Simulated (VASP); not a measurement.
**TiAu: cell size against the level of theory**

Aim: relax TiAu at several levels and hold each cell against experiment. The levels: LDA, PBEsol, r2SCAN, r2SCAN + rVV10, r2SCAN + D4 and optB88-vdW. The start is a computed cell from the Materials Project.

Method: LDA; plane waves and PAW (Ti_sv, Au), in the first sound run; inputs show where later runs differ, in VASP 6.6.1.

**What experiment says.**

For TiAu, orthorhombic Pmma (arc-melted polycrystal, 5 K), “Novel Itinerant Antiferromagnet TiAu” (2014, arxiv:1409.0811) gives, by neutron powder diffraction, Rietveld: lattice constant a (a, antiferromagnetic state) 4.6221 Å; lattice constant b (b, antiferromagnetic state) 2.9145 Å; lattice constant c (c, antiferromagnetic state) 4.897 Å.

### 1. The starting structure

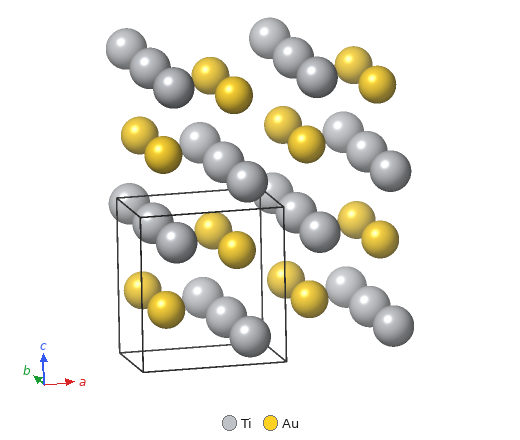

Start, viewed slightly off an axis; titanium light grey, gold yellow. 2×2×2 cells are drawn. Some periodic images of atoms are drawn too.

As a file:

```xyz
4
Lattice="4.6151 0.0000 0.0000 0.0000 2.9552 0.0000 0.0000 0.0000 4.9475" Properties=species:S:1:pos:R:3 pbc="T T T"
Ti    1.1538    0.0000    4.0579
Ti    3.4613    0.0000    0.8896
Au    1.1538    1.4776    1.6035
Au    3.4613    1.4776    3.3440
```

### 2. Relaxation with LDA

Properties are meant for the cell that this level of theory prefers, so cell and atoms are relaxed first (ISIF = 3) until forces and stress are small; EDIFFG sets the threshold. LDA, the lowest rung, knows the local density alone.

INCAR reads:

```
SYSTEM = TiAu
PREC = Accurate
ENCUT = 520
EDIFF = 1E-06
NELM = 100
ISMEAR = -1
SIGMA = 0.05
LREAL = .FALSE.
ALGO = Normal
GGA = CA
NBANDS = 29
LASPH = .TRUE.
LORBIT = 11
LWAVE = .FALSE.
LCHARG = .FALSE.
KPAR = 4
IBRION = 2
NSW = 60
ISIF = 3
EDIFFG = -0.01
```

POSCAR reads:

```
TiAu
1.0
    4.6150713700      0.0000000000      0.0000000000
    0.0000000000      2.9551944000      0.0000000000
    0.0000000000      0.0000000000      4.9475130000
Ti Au
2 2
Direct
    0.2500000000      0.0000000000      0.8201905100
    0.7500000000      0.0000000000      0.1798094900
    0.2500000000      0.5000000000      0.3241104800
    0.7500000000      0.5000000000      0.6758895200
```

KPOINTS reads:

```
Automatic mesh
0
Gamma
5 8 5
0 0 0
```

PAW data sets: Ti_sv and Au (PBE family, release 64).

Run with:

```sh
$ mpirun -np 4 vasp_std
```

Log:

```text
[banner, memory and clock lines left out]
running    4 mpi-ranks, on    1 nodes
 distrk:  each k-point on    1 cores,    4 groups
 distr:  one band on    1 cores,    1 groups

 POSCAR found type information on POSCAR TiAu
 POSCAR found :  2 types and       4 ions
|                                                                             |
|               ----> ADVICE to this user running VASP <----                  |
|                                                                             |
|     You enforced a specific xc type in the INCAR file but a different       |
|     [... a line on the potential file left out ...]
|     I HOPE YOU KNOW WHAT YOU ARE DOING!                                     |
|                                                                             |

 LDA part: xc-table for (Slater(with rela. corr.)+CA(PZ))
 , standard interpolation
 POSCAR, INCAR and KPOINTS ok, starting setup
 FFT: planning ... GRIDC
 FFT: planning ... GRID_SOFT
 FFT: planning ... GRID
 WAVECAR not read
 entering main loop
       N       E                     dE             d eps       ncg     rms          rms(c)
DAV:   1     0.516150568888E+03    0.51615E+03   -0.23266E+04  2610   0.184E+03
DAV:   2     0.237296357015E+02   -0.49242E+03   -0.47528E+03  2670   0.512E+02
DAV:   3    -0.283593431288E+02   -0.52089E+02   -0.50170E+02  4388   0.142E+02
DAV:   4    -0.319643108806E+02   -0.36050E+01   -0.35594E+01  3558   0.339E+01
DAV:   5    -0.321535941400E+02   -0.18928E+00   -0.18910E+00  3679   0.628E+00    0.173E+01
DAV:   6    -0.279512627540E+02    0.42023E+01   -0.14705E+01  3092   0.301E+01    0.525E+00
DAV:   7    -0.277942312552E+02    0.15703E+00   -0.12423E+00  3772   0.661E+00    0.324E+00
DAV:   8    -0.277743008745E+02    0.19930E-01   -0.12029E-01  3268   0.254E+00    0.783E-01
DAV:   9    -0.277696008453E+02    0.47000E-02   -0.58215E-02  3471   0.210E+00    0.332E-01
DAV:  10    -0.277675880109E+02    0.20128E-02   -0.10930E-02  3488   0.928E-01    0.588E-02
DAV:  11    -0.277676597233E+02   -0.71712E-04   -0.47764E-04  3635   0.146E-01    0.428E-02
DAV:  12    -0.277676648753E+02   -0.51520E-05   -0.76714E-05  3457   0.518E-02    0.201E-02
DAV:  13    -0.277676638829E+02    0.99246E-06   -0.33588E-06  3007   0.148E-02
   1 F= -.27767664E+02 E0= -.27740232E+02  d E =-.277677E+02
 curvature:   0.00 expect dE= 0.000E+00 dE for cont linesearch  0.000E+00
 trial: gam= 0.00000 g(F)=  0.989E-02 g(S)=  0.652E+00 ort = 0.000E+00 (trialstep = 0.100E+01)
 search vector abs. value=  0.662E+00
 bond charge predicted
       N       E                     dE             d eps       ncg     rms          rms(c)
DAV:   1    -0.409083725020E+02   -0.13141E+02   -0.30832E+02  2987   0.162E+02    0.296E+01
DAV:   2    -0.287826096155E+02    0.12126E+02   -0.51794E+01  2896   0.581E+01    0.101E+01
DAV:   3    -0.278110833345E+02    0.97153E+00   -0.13256E+01  4026   0.276E+01    0.612E+00
DAV:   4    -0.274819054860E+02    0.32918E+00   -0.27791E+00  3359   0.126E+01    0.261E+00
DAV:   5    -0.275543189792E+02   -0.72413E-01   -0.29238E-01  4143   0.247E+00    0.116E+00
DAV:   6    -0.276111549491E+02   -0.56836E-01   -0.10657E-01  4174   0.115E+00    0.767E-01
DAV:   7    -0.276323710369E+02   -0.21216E-01   -0.32773E-02  3793   0.997E-01    0.176E-01
DAV:   8    -0.276345620087E+02   -0.21910E-02   -0.68564E-03  4165   0.325E-01    0.111E-01
DAV:   9    -0.276347791510E+02   -0.21714E-03   -0.84337E-04  3182   0.205E-01    0.271E-02
DAV:  10    -0.276347805204E+02   -0.13694E-05   -0.83199E-05  3982   0.556E-02    0.123E-02
DAV:  11    -0.276347807175E+02   -0.19711E-06   -0.48662E-06  2898   0.166E-02
   2 F= -.27634781E+02 E0= -.27614841E+02  d E =0.132883E+00
[... from here on, the cycles between the ionic steps are left out ...]
   3 F= -.27923979E+02 E0= -.27900561E+02  d E =-.156315E+00
   4 F= -.27924060E+02 E0= -.27900717E+02  d E =-.156397E+00
   5 F= -.27951500E+02 E0= -.27930030E+02  d E =-.274393E-01
   6 F= -.27955407E+02 E0= -.27934528E+02  d E =-.313463E-01
   7 F= -.27955450E+02 E0= -.27934641E+02  d E =-.313892E-01
   8 F= -.27954382E+02 E0= -.27933360E+02  d E =0.106718E-02
   9 F= -.27956453E+02 E0= -.27935559E+02  d E =-.100376E-02
  10 F= -.27956453E+02 E0= -.27935560E+02  d E =-.100307E-02
  11 F= -.27956518E+02 E0= -.27935647E+02  d E =-.649068E-04
 trial-energy change:   -0.000065  1 .order   -0.000065   -0.000094   -0.000037
 step:   1.4204(harm=  1.4204)  dis= 0.00127  next Energy=   -27.956530 (dE=-0.770E-04)
 bond charge predicted
       N       E                     dE             d eps       ncg     rms          rms(c)
DAV:   1    -0.279565649616E+02   -0.47262E-04   -0.64216E-03  3274   0.969E-01    0.558E-02
DAV:   2    -0.279565512694E+02    0.13692E-04   -0.62822E-04  2610   0.193E-01    0.299E-02
DAV:   3    -0.279565265079E+02    0.24761E-04   -0.56638E-05  3452   0.638E-02    0.493E-03
DAV:   4    -0.279565265946E+02   -0.86701E-07   -0.58427E-06  2936   0.196E-02
  12 F= -.27956527E+02 E0= -.27935669E+02  d E =-.739621E-04
 curvature:  -0.71 expect dE=-0.104E-04 dE for cont linesearch -0.595E-08
 trial: gam= 0.14606 g(F)=  0.102E-04 g(S)=  0.439E-05 ort =-0.953E-06 (trialstep = 0.977E+00)
 search vector abs. value=  0.166E-04
 reached required accuracy - stopping structural energy minimisation
```

The job ended after 61 s (4 MPI ranks of Intel Xeon 6975P-C (Granite Rapids), shared host; peak memory 0.88 GiB; 4 min of CPU time).

The logs omit lines about the potential files and the build; timing stands in the text.

From OUTCAR (step 2):

```text
ion  position               nearest neighbor table
   1  0.250  0.000  0.820-   4 2.83   4 2.83   4 2.83   4 2.83   3 2.86   3 2.86   3 2.90   3 2.90
                             2 2.91   2 2.91
   2  0.750  0.000  0.180-   3 2.83   3 2.83   3 2.83   3 2.83   4 2.86   4 2.86   4 2.90   4 2.90
                             1 2.91   1 2.91
   3  0.250  0.500  0.324-   2 2.83   2 2.83   2 2.83   2 2.83   1 2.86   1 2.86   4 2.89   4 2.89
                             1 2.90   1 2.90
   4  0.750  0.500  0.676-   1 2.83   1 2.83   1 2.83   1 2.83   2 2.86   2 2.86   3 2.89   3 2.89
                             2 2.90   2 2.90

  LATTYP: Found a simple orthorhombic cell.
 ALAT       =     2.9551944000
 B/A-ratio  =     1.5616811435
 C/A-ratio  =     1.6741751406

 Subroutine GETGRP returns: Found  8 space group operations
 (whereof  4 operations were pure point group operations)

The static configuration has the point symmetry C_2h.
 The point group associated with its full space group is D_2h.

 Found     45 irreducible k-points:

   k-points           NKPTS =     45   k-points in BZ     NKDIM =     45   number of bands    NBANDS=     29

   dimension x,y,z NGX =    36 NGY =   24 NGZ =   40
   dimension x,y,z NGXF=    72 NGYF=   48 NGZF=   80

   ENCUT  =  520.0 eV  38.22 Ry    6.18 a.u.   8.58  5.49  9.20*2*pi/ulx,y,z

   NELECT =      46.0000    total number of electrons

 k-points in reciprocal lattice and weights: Automatic mesh
   0.00000000  0.00000000  0.00000000       0.005
   0.20000000  0.00000000  0.00000000       0.010
   0.40000000  0.00000000  0.00000000       0.010
   0.00000000  0.12500000  0.00000000       0.010
   0.20000000  0.12500000  0.00000000       0.020
   0.40000000  0.12500000  0.00000000       0.020
   0.00000000  0.25000000  0.00000000       0.010
   0.20000000  0.25000000  0.00000000       0.020
   0.40000000  0.25000000  0.00000000       0.020
[...]
0.20000000  0.50000000  0.40000000       0.020
   0.40000000  0.50000000  0.40000000       0.020

 average (electrostatic) potential at core
       1 -70.2713       2 -70.2713       3 -64.2879       4 -64.2879

 E-fermi :  10.1106

 k-point     1 :       0.0000    0.0000    0.0000
  band No.  band energies     occupation
    ...
     20       6.8426      2.00000
     21       8.6118      2.00000
     22       9.5206      1.99999
     23       9.6865      1.99959
     24       9.9005      1.97051
     25      10.1753      0.43045
     26      11.7813      0.00000
     27      12.3915      0.00000
     28      12.4426      0.00000
     29      12.6992      0.00000

 k-point     2 :       0.2000    0.0000    0.0000
  band No.  band energies     occupation
    ...
     20       6.6416      2.00000
     21       8.7638      2.00000
     22       9.2492      2.00000
     23       9.6161      1.99990
     24       9.9832      1.85505
     25      10.3375      0.02118
     26      11.6678      0.00000
     27      12.2405      0.00000
     28      12.4821      0.00000
     29      12.5776      0.00000

 k-point     3 :       0.4000    0.0000    0.0000
  band No.  band energies     occupation
    ...
     19       6.1666      2.00000
     20       6.3252      2.00000
     21       8.9989      2.00000
     22       9.4630      2.00000
     23       9.8917      1.97522
     24      10.2377      0.14605
     25      10.5375      0.00039
     26      10.6841      0.00002
     27      12.0808      0.00000
     28      12.1808      0.00000
    ...

  Total        0.0029337      0.0089566      0.0165919      0.0000000      0.0000000      0.0000000
  in kB        0.0744497      0.2273001      0.4210666      0.0000000      0.0000000      0.0000000
  external PRESSURE =       0.2409388 kB  Pullay stress =       0.0000000 kB

  energy-cutoff  :      520.00
  volume of cell :       63.13
      direct lattice vectors                 reciprocal lattice vectors
     4.594731466  0.000000000 -0.000000000     0.217640575  0.000000000 -0.000000000
     0.000000000  2.799254626  0.000000000     0.000000000  0.357237956  0.000000000
     0.000000000  0.000000000  4.908550517     0.000000000  0.000000000  0.203726130

 POSITION                                       TOTAL-FORCE (eV/Angst)
 -----------------------------------------------------------------------------------
      1.14868      0.00000      4.01116        -0.000000     -0.000000     -0.007990
      3.44605      0.00000      0.89739         0.000000     -0.000000      0.007990
      1.14868      1.39963      1.57808        -0.000000      0.000000     -0.006464
      3.44605      1.39963      3.33047         0.000000     -0.000000      0.006464
 -----------------------------------------------------------------------------------
    total drift:                                0.000000     -0.000000     -0.000000

  FREE ENERGIE OF THE ION-ELECTRON SYSTEM (eV)
  ---------------------------------------------------
  free  energy   TOTEN  =       -27.9565265946 eV

  energy  without entropy=      -27.9148105960  energy(sigma->0) =      -27.93566860

 reached required accuracy - stopping structural energy minimisation

 total charge
# of ion       s       p       d       tot
------------------------------------------
    1        2.200   6.130   1.946  10.277
    2        2.200   6.130   1.946  10.277
    3        0.723   0.566   8.572   9.861
    4        0.723   0.566   8.572   9.861
--------------------------------------------------
tot          5.846  13.392  21.037  40.275

[... 3 further parts left out ...]
```

CONTCAR:

```
TiAu
   1.00000000000000
     4.5947314655836298    0.0000000000000000   -0.0000000000000000
     0.0000000000000000    2.7992546261858995    0.0000000000000000
     0.0000000000000000    0.0000000000000000    4.9085505165877352
  Ti              Au
     2     2
Direct
     0.2500000000000000    0.0000000000000000    0.8171774699801317
     0.7500000000000000    0.0000000000000000    0.1828225300198683
     0.2500000000000000    0.5000000000000000    0.3214971478167589
     0.7500000000000000    0.5000000000000000    0.6785028521832411
```

The k-mesh is coarse for a metal. The PAW data sets were made with PBE, though LDA sets exist; this is a small mismatch. The run keeps the 8 symmetry operations of its start, so it cannot find a distortion of lower symmetry.

The steps of the relaxation:

| step | energy less that of the first step (eV) | largest force (eV/Å) | pressure (GPa) | volume (Å³) |
| --- | --- | --- | --- | --- |
| 1 | 0.0000 | 0.2871 | -9.90 | 67.48 |
| 2 | 0.1329 | 0.2354 | 19.86 | 57.79 |
| 3 | -0.1563 | 0.1522 | 0.31 | 63.08 |
| 4 | -0.1564 | 0.1525 | 0.55 | 63.00 |
| 5 | -0.1838 | 0.0413 | 0.71 | 62.89 |
| 6 | -0.1877 | 0.0104 | 0.91 | 62.83 |
| 7 | -0.1878 | 0.0129 | 0.93 | 62.82 |
| 8 | -0.1867 | 0.0335 | -1.35 | 63.63 |
| 9 | -0.1888 | 0.0185 | -0.04 | 63.15 |
| 10 | -0.1888 | 0.0184 | -0.01 | 63.14 |
| 11 | -0.1889 | 0.0121 | 0.01 | 63.14 |
| 12 | -0.1889 | 0.0080 | 0.02 | 63.13 |

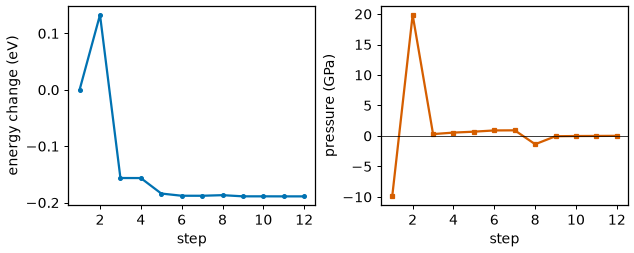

Energy and pressure along the relaxation.

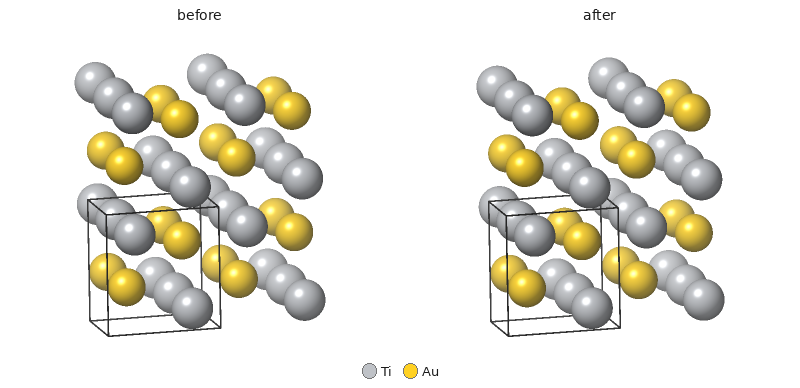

The structure before and after the relaxation, drawn at the same scale.

| conventional cell, symmetrised | before | after | change |
| --- | --- | --- | --- |
| a (Å) | 4.615 | 4.595 | -0.4 % |
| b (Å) | 2.955 | 2.799 | -5.3 % |
| c (Å) | 4.948 | 4.909 | -0.8 % |
| volume (Å³/atom) | 16.87 | 15.78 | -6.4 % |

The atoms that moved most (Å, as changes of fractional coordinates times the final cell):

```
atom     dx     dy      dz  length
 Ti1  0.000  0.000  -0.015   0.015
 Ti2  0.000  0.000   0.015   0.015
 Au3  0.000  0.000  -0.013   0.013
 Au4  0.000  0.000   0.013   0.013
```

The relaxed structure:

```xyz
4
Lattice="4.5947 0.0000 0.0000 0.0000 2.7993 0.0000 0.0000 0.0000 4.9086" Properties=species:S:1:pos:R:3 pbc="T T T"
Ti    1.1487    0.0000    4.0112
Ti    3.4460    0.0000    0.8974
Au    1.1487    1.3996    1.5781
Au    3.4460    1.3996    3.3305
```

Numbers from this step:

* electrons: 46
* bands: 29
* irreducible k-points: 45
* symmetry operations: 8
* free energy (TOTEN): -27.96 eV
* energy at zero smearing: -27.94 eV
* Fermi energy: 10.11 eV
* pressure: 0.02409 GPa
* metallic: yes
* SCF cycles over all ionic steps: 92

It ends with a largest force of 0.008 eV/Å and a pressure of 0.02 GPa. The conventional cell has a = 4.595, b = 2.799 and c = 4.909 Å.

(Continued in part 2 of 3.)

[Lines on the potential files, build, host, timing and source positions are cut from VASP's logs without a mark.]

[Logs are printed without paths, hosts, clocks, repeated set-up lines and the standing remarks that a program may print on its own settings, such as how far it seeks lower states.]

[Hosts, paths, dates, database ids (printed as entryN), source tags and the programs' standing remarks are cut or masked in the printed files.]

[A measured line is paired with the nearest computed mode of its activity, which favours agreement.]

[In band tables of VASP the shares of atoms and orbitals are scaled to a sum of 1 inside the atoms' spheres.]
